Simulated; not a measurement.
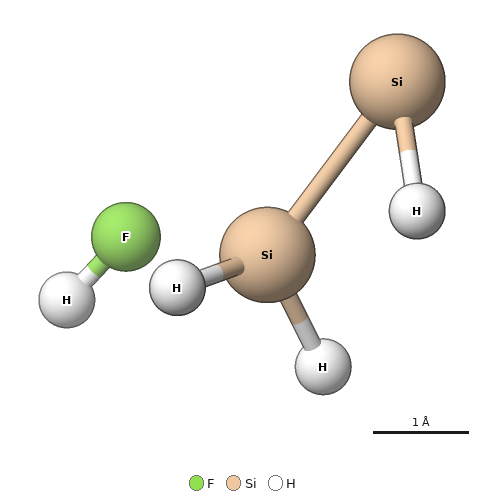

**Figure 1.** The structure (ball-and-stick view, seen at a tilt).

# Run report: Si$_{2}$H$_{4}$F (charge +1), single-point calculation

Si$_{2}$H$_{4}$F, charge +1, computed with RKS PBE-D4/def2-TZVPP.

The geometry comes from this level: PBE0-D4/def2-TZVP.

### Output
```
Functional definition: PBE
  name "PBE"
  cite "Perdew, Burke & Ernzerhof, Phys. Rev. Lett. 77, 3865 (1996) doi:10.1103/PhysRevLett.77.3865"
  parent pbe
  parameter kappa = 0.804
  parameter beta = 0.06672455060314922
  exchange = pbe_x(kappa = kappa, mu = beta*pi^2/3)
  correlation = pbe_c(beta = beta)
968 factors; their error is unknown
mean field evaluation 1: about -18509.2075 eV, gradient 7.7e1 eV
mean field evaluation 2: about -18385.6258 eV, gradient 2.1e2 eV
mean field evaluation 4: about -18517.6180 eV, gradient 1.7e1 eV
mean field evaluation 8: about -18518.5152 eV, gradient 1.7e-1 eV
mean field evaluation 16: about -18518.4801 eV, gradient 1.9e-4 eV
mean field -18518.48012522 eV, -680.5415923252 hartree, gradient 3.9e-5 eV, S^2 0.000000; 0 other end points of the search recorded, 0 dependent functions left out
reference -18518.48016540 eV, -680.5415938017 hartree; 20, 20 occupied and 151, 151 virtual orbitals, 968 factors
Total energy: -18518.58526598 eV, -680.5454561767 hartree
```

This output came from the following input.

### Input
```yaml
crystal:
  periodic: [false, false, false]
  atoms:
    - {symbol: F, position_ang: [0.368702, 1.453957, 0.964658]}
    - {symbol: Si, position_ang: [-0.048097, -0.200761, -0.158988]}
    - {symbol: Si, position_ang: [-1.056602, -1.971670, 0.913722]}
    - {symbol: H, position_ang: [-0.697513, -2.035273, -0.649612]}
    - {symbol: H, position_ang: [-0.867750, 0.566610, -1.124390]}
    - {symbol: H, position_ang: [0.772794, 2.238185, 0.647912]}
    - {symbol: H, position_ang: [1.363599, -0.369966, -0.572698]}
basis:
  gaussian: {orbitals: def2-TZVPP}
total_charge: 1
hamiltonian: {xc: pbe, dispersion: d4}
```

Launch command:
```bash
dft run in.yaml --threads 2 --pin off --events-out ev --progress --plain --max-ram 4352MiB
```

### Summary

```csv
quantity,value
outcome,converged
total energy,−18518.5853 eV
mean-field energy,−18518.4802 eV
dispersion energy,−0.1051 eV
SCF solution under orbital rotations,stable
hardware,"2 threads of Intel Xeon, 180 GiB of memory available, shared host"
wall time,1.5 s (CPU time 2.5 s)
peak memory,0.18 GiB
```
